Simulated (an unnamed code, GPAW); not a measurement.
# Cost against accuracy in the optics of H2PdS2 (model structure), part 2 of 2

Aim: to see which settings the spectrum of H2PdS2 (model structure) depends on, and what each costs. The cell was made here by substitution or stacking, whether or not such a phase is known. It was built so: All Ni replaced by Pd and O replaced by S in the P-3m1 structure of NiH2O2. The cell is first relaxed with the unnamed code.

GPAW 26.7.0; DFT, revPBE, plane-wave PAW (GPAW data sets), scalar-relativistic, RPA, optical limit.

So far. Step 3 (Ground state): There are states at the Fermi level within the smearing, so the occupations stay smeared and the carriers get a Drude term.

### 8. ALDA kernel

The adiabatic LDA kernel adds short-range exchange and correlation to the response; in crystals it binds no excitons.

This step: DFT, revPBE, plane-wave PAW (GPAW data sets), scalar-relativistic, linear-response TDDFT with the ALDA kernel, optical limit (GPAW 26.7.0).

Contents of df.py:

```python
from gpaw.response.df import DielectricFunction

df = DielectricFunction('full.gpw', frequencies={'type': 'nonlinear', 'domega0': 0.03, 'omega2': 8},
                        ecut=50,
                        eta=0.05,
                        nbands=51,
                        rate=0.05,
                        txt='df.txt')
for direction in ['x']:
    df.get_dielectric_function(xc='ALDA', direction=direction, filename=f'df_{direction}.csv')
```

Started as:

```sh
> OMP_NUM_THREADS=1 python df.py
```

Numbers of over 12 decimals in the logs are rounded to 6 here.

What it wrote:

```text
Using integrator: PointIntegrator
NonLinearFrequencyDescriptor(from 0.000 to 76.487 eV, 515 points)
Nonperiodic BCs:  [False False False]
Using integrator: PointIntegrator
NonLinearFrequencyDescriptor(from 0.000 to 76.487 eV, 515 points)
Nonperiodic BCs:  [False False False]
Using integrator: PointIntegrator

Calculating chi0 body with:
    Ground state adapter containing:
    Number of spins: 1
    Number of kpoints: 864
    Number of irreducible kpoints: 100
    Number of completely occupied states: 14
    Number of partially occupied states: 16

[...]
Integral kind: spectral function wings

Calculating drude chi0 with:
    Number of frequency points:515
    Plasma frequency decay rate: 0.05 eV

    Ground state adapter containing:
    Number of spins: 1
    Number of kpoints: 864
    Number of irreducible kpoints: 100
    Number of completely occupied states: 14
    Number of partially occupied states: 16

Symmetries of q_c:
    Direct symmetries (Uq -> q): 12
    Indirect symmetries (TUq -> q): 0
In total 12 allowed symmetries.

100 groups of equivalent kpoints. 88.425926% reduction.

Integral kind: intraband
Plasma frequency:
[[3.39-0.j 0.  +0.j 0.  -0.j]
 [0.  +0.j 3.39-0.j 0.  -0.j]
 [0.  -0.j 0.  +0.j 0.3 +0.j]]
```

The runs together. Table of Im ε by photon energy; read off at these points:

```csv
photon energy (eV),base run,ALDA kernel
1.0,2.78,2.80
2.0,2.28,2.61
2.3,6.54,7.17
3.0,1.31,1.42
4.0,2.67,2.43
5.0,1.02,1.03
6.0,1.28,1.35
7.0,3.95,4.24
7.2,4.62,4.69
8.0,2.81,2.91
9.0,2.20,2.40
10.0,1.89,1.96
11.0,1.79,1.86
12.0,1.42,1.53
13.0,0.899,0.976
14.0,0.915,0.947
15.0,0.935,1.06
16.0,0.771,0.856
17.0,0.613,0.654
18.0,0.619,0.644
19.0,0.549,0.537
```

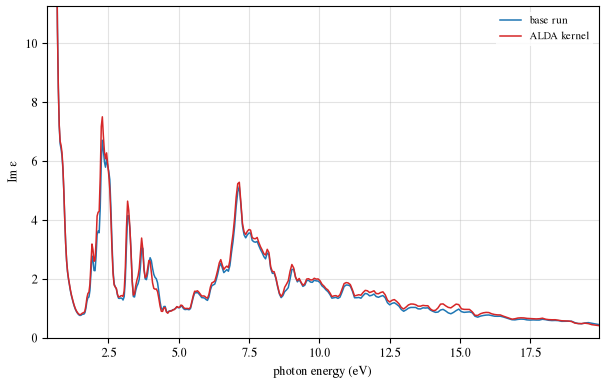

Im ε against photon energy.

### 9. Carrier damping, 0.01 eV

The carriers' scattering rate is a typed number in the Drude term.

This step: DFT, revPBE, plane-wave PAW (GPAW data sets), scalar-relativistic, RPA, optical limit (GPAW 26.7.0).

Contents of df.py:

```python
from gpaw.response.df import DielectricFunction

df = DielectricFunction('full.gpw', frequencies={'type': 'nonlinear', 'domega0': 0.03, 'omega2': 8},
                        ecut=50,
                        eta=0.05,
                        nbands=51,
                        rate=0.01,
                        txt='df.txt')
for direction in ['x']:
    df.get_dielectric_function(xc='RPA', direction=direction, filename=f'df_{direction}.csv')
```

Started as:

```sh
> OMP_NUM_THREADS=1 python df.py
```

What it wrote:

```text
Using integrator: PointIntegrator
NonLinearFrequencyDescriptor(from 0.000 to 76.487 eV, 515 points)
Nonperiodic BCs:  [False False False]
Using integrator: PointIntegrator
NonLinearFrequencyDescriptor(from 0.000 to 76.487 eV, 515 points)
Nonperiodic BCs:  [False False False]
Using integrator: PointIntegrator

Calculating chi0 body with:
    Ground state adapter containing:
    Number of spins: 1
    Number of kpoints: 864
    Number of irreducible kpoints: 100
    Number of completely occupied states: 14
    Number of partially occupied states: 16

[...]
Integral kind: spectral function wings

Calculating drude chi0 with:
    Number of frequency points:515
    Plasma frequency decay rate: 0.01 eV

    Ground state adapter containing:
    Number of spins: 1
    Number of kpoints: 864
    Number of irreducible kpoints: 100
    Number of completely occupied states: 14
    Number of partially occupied states: 16

Symmetries of q_c:
    Direct symmetries (Uq -> q): 12
    Indirect symmetries (TUq -> q): 0
In total 12 allowed symmetries.

100 groups of equivalent kpoints. 88.425926% reduction.

Integral kind: intraband
Plasma frequency:
[[3.39-0.j 0.  +0.j 0.  -0.j]
 [0.  +0.j 3.39-0.j 0.  -0.j]
 [0.  -0.j 0.  +0.j 0.3 +0.j]]
```

The Im ε has structure finer than the step of the table below, so its rows give means over 1 eV, whole bins alone (the curve runs from 0.305 to 19.9 eV). Peaks (eV: height): base run 2.3: 6.71; carrier damping, 0.01 eV 2.3: 6.63.

The runs together. Table of Im ε by photon energy; means over each step:

```csv
photon energy (eV),base run,"carrier damping, 0.01 eV"
1,7.92,6.31
2,3.16,3.03
3,2.43,2.39
4,2.01,2.00
5,0.989,0.982
6,1.64,1.63
7,3.36,3.35
8,2.83,2.83
9,1.81,1.81
10,1.76,1.76
11,1.51,1.51
12,1.40,1.40
13,1.04,1.04
14,0.948,0.948
15,0.873,0.873
16,0.741,0.741
17,0.634,0.634
18,0.600,0.600
19,0.529,0.529
```

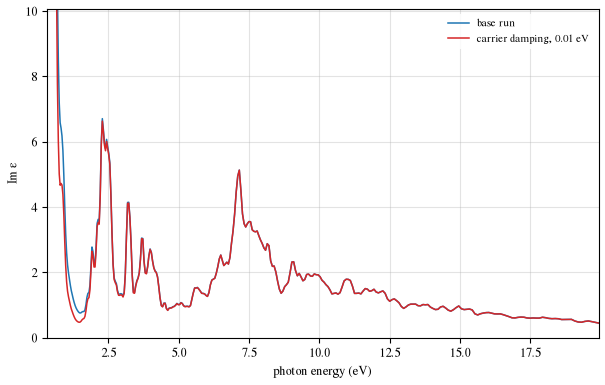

Im ε, plotted against photon energy.

### 10. Coarser mesh, 6×6×6

The spectrum is a sum over the zone, so the mesh is the first thing to converge.

This step: DFT, revPBE, plane-wave PAW (GPAW data sets), scalar-relativistic, bands at fixed density (GPAW 26.7.0).

Contents of nscf.py:

```python
from ase.dft.bandgap import bandgap
from gpaw import GPAW, FermiDirac

calc = GPAW('gs.gpw').fixed_density(kpts={'size': (6, 6, 6), 'gamma': True}, nbands=57, convergence={'bands': 51},
                                    occupations=FermiDirac(0.05), txt='nscf.txt')
print('gap (eV)', bandgap(calc, output=None)[0])
print('direct gap (eV)', bandgap(calc, direct=True, output=None)[0])
print('top band over the Fermi level (eV)', min(calc.get_eigenvalues(kpt=k)[50] for k in range(len(calc.get_ibz_k_points()))) - calc.get_fermi_level())
calc.write('full.gpw', mode='all')
```

Started as:

```sh
> OMP_NUM_THREADS=1 python nscf.py
```

What it wrote:

```text
Diagonalizing LCAO Hamiltonian
Converting LCAO to pw mode
convergence criteria:
- Maximum integral of absolute [eigenst]ate change: 4e-08 eV^2 / valence electron
maximum number of iterations: 150

SCF iterations
|iter     |      energy | eigst |  dens |
|iter:   1||             | +3.51 |       |
|iter:   2||             | +2.21 |       |
|iter:   3||             | +1.30 |       |
[...]
|iter:  21||             | -7.23 |       |
|iter:  22||             | -7.36 |       |
|iter:  23||             | -7.44c|       |
SCF steps: 23
  __  _  _
 | _ |_)|_||  |
 |__||  | ||/\| - 26.7.0

Versions:
  Python: 3.12.14
  ASE:    3.29.0
  Numpy:  2.5.5
  Scipy:  1.18.1
  Libxc:  7.0.0

Input parameters:
  mode=PW(ecut=500.0),
  convergence={'bands': 51},
  gpts=array([21, 21, 40]),
  kpts=MonkhorstPack(size=(6, 6, 6), gamma=True),
  maxiter=150,
  nbands=57,
  occupations=Occupations(name='fermi-dirac', width=0.05, fixmagmom=False),
  parallel={},
  xc=XC(name='revPBE')

--- standard output ---
gap (eV) 0.0
direct gap (eV) 0.0
top band over the Fermi level (eV) 23.885588
```

### 11. Dielectric function on the coarser mesh, 6×6×6

A change of the response mesh tests the sum over the zone.

This step: DFT, revPBE, plane-wave PAW (GPAW data sets), scalar-relativistic, RPA, optical limit (GPAW 26.7.0).

df.py, as its differences from that of step 9:

```diff
@@ -6,3 +6,3 @@
                         nbands=51,
-                        rate=0.01,
+                        rate=0.05,
                         txt='df.txt')
```

Started as:

```sh
> OMP_NUM_THREADS=1 python df.py
```

What it wrote:

```text
Using integrator: PointIntegrator
NonLinearFrequencyDescriptor(from 0.000 to 76.487 eV, 515 points)
Nonperiodic BCs:  [False False False]
Using integrator: PointIntegrator
NonLinearFrequencyDescriptor(from 0.000 to 76.487 eV, 515 points)
Nonperiodic BCs:  [False False False]
Using integrator: PointIntegrator

Calculating chi0 body with:
    Ground state adapter containing:
    Number of spins: 1
    Number of kpoints: 216
    Number of irreducible kpoints: 34
    Number of completely occupied states: 14
    Number of partially occupied states: 16

[...]
Integral kind: spectral function wings

Calculating drude chi0 with:
    Number of frequency points:515
    Plasma frequency decay rate: 0.05 eV

    Ground state adapter containing:
    Number of spins: 1
    Number of kpoints: 216
    Number of irreducible kpoints: 34
    Number of completely occupied states: 14
    Number of partially occupied states: 16

Symmetries of q_c:
    Direct symmetries (Uq -> q): 12
    Indirect symmetries (TUq -> q): 0
In total 12 allowed symmetries.

34 groups of equivalent kpoints. 84.259259% reduction.

Integral kind: intraband
Plasma frequency:
[[4.8 +0.j 0.  -0.j 0.  +0.j]
 [0.  -0.j 4.8 +0.j 0.  +0.j]
 [0.  +0.j 0.  +0.j 0.41+0.j]]
```

The sum runs over mesh points 0.30 Å⁻¹ apart with no interpolation, so peaks are partly noise of the mesh, and the Drude plasma energy, a sum over the Fermi surface, isn't converged.

The Im ε has structure finer than the step of the table below, so its rows give means over 2 eV, whole bins alone (the curve runs from 0.305 to 19.9 eV). Peaks (eV: height): base run 2.3: 6.71; dielectric function on the coarser mesh, 6×6×6 1.8: 3.30, 2.3: 8.77, 2.6: 6.81, 3.2: 8.21, 3.5: 3.62, 4.2: 3.19, 7.2: 7.05.

The runs together. The Im ε by photon energy; means over each step:

| photon energy (eV) | base run | dielectric function on the coarser mesh, 6×6×6 |
| --- | --- | --- |
| 2 | 2.53 | 2.94 |
| 4 | 1.85 | 2.18 |
| 6 | 1.73 | 1.69 |
| 8 | 2.85 | 2.92 |
| 10 | 1.76 | 1.73 |
| 12 | 1.35 | 1.34 |
| 14 | 0.943 | 0.950 |
| 16 | 0.749 | 0.728 |
| 18 | 0.594 | 0.624 |

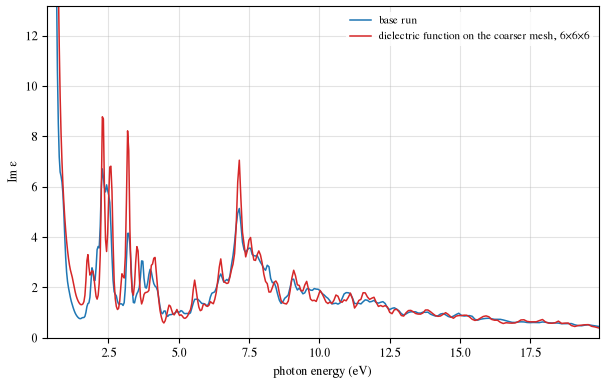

Im ε, plotted against photon energy.

### 12. What came out

The carriers' damping of 0.05 eV is typed, not computed; it shapes the response at the lowest energies. The run has no spin polarisation; magnetic order or correlation, untested here, could change the spectrum. The cell grew by 36 % in the relaxation, which can come from the guessed start or, where layers or molecules are weakly bound, from the missing dispersion term; a larger cell lowers ε. In this version of GPAW the matrix elements of the optical limit are incomplete, which can lower ε − 1 by up to a tenth where first-row anions or d states rule, and shift it by more in d metals. GPAW's carrier term has the form −ωp²/(ω + i·rate)², which damps like twice the rate and fails at low energy, so the curves leave the lowest energies out. In the base run the sum runs over mesh points 0.15 Å⁻¹ apart with no interpolation, so peaks are partly noise of the mesh, and the Drude plasma energy, a sum over the Fermi surface, isn't converged.

[Machine, clock and banner lines and Python warnings are left out of the logs.]

[Logs are printed without paths, hosts, clocks, repeated set-up lines and the standing remarks that a program may print on its own settings, such as how far it seeks lower states.]

[Hosts, paths, dates, database ids (printed as entryN), source tags and the programs' standing remarks are cut or masked in the printed files.]
